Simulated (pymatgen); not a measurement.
# BaCoO₃ seen with X-rays and with neutrons

BaCoO₃ in the hexagonal space group P6̄m2; a = 5.645 Å and c = 4.752 Å. The two patterns below are simulations from the same structure, for X-rays of 0.3542 Å and neutrons of 1.622 Å (without magnetic scattering). The axis Q = 4π sin θ/λ doesn’t depend on the wavelength, so lines of the same planes stand at the same place.

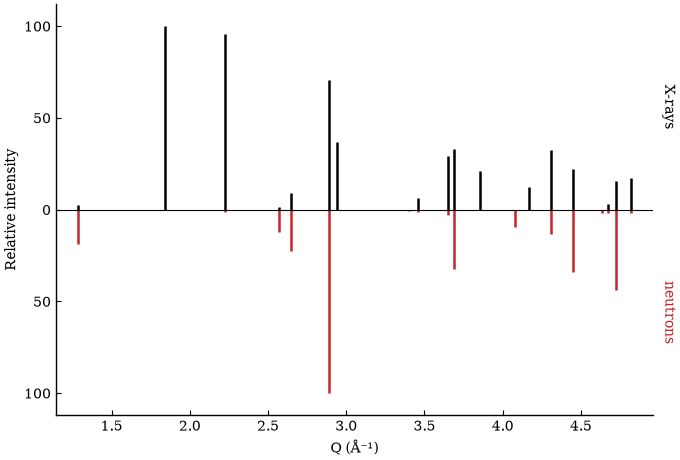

In the range that both cover, (101) (d = 3.408 Å) is the strongest line with X-rays and (201) (d = 2.174 Å) with neutrons. (201) goes from 71 % with X-rays to 100 % with neutrons. (110) goes from 96 % with X-rays to 1 % with neutrons. X-rays scatter from electrons, so Ba with 56 of them outweighs O with 8, and the atoms' scattering falls off towards high Q. Neutrons scatter from nuclei, without such a fall-off, and with scattering lengths that have nothing to do with the number of electrons: 5.1 fm for Ba, 2.5 fm for Co and 5.8 fm for O. Both patterns are scaled to their strongest line in the range shown; lines under about 0.5 % are missing.

Measured cost of the runs behind these results (pymatgen, BaCoO3), all on 1 thread of Arm Neoverse V1, shared host:

| run | wall time |
| --- | --- |
| X-ray powder pattern | 1.3 s |
| neutron powder pattern | 1.3 s |
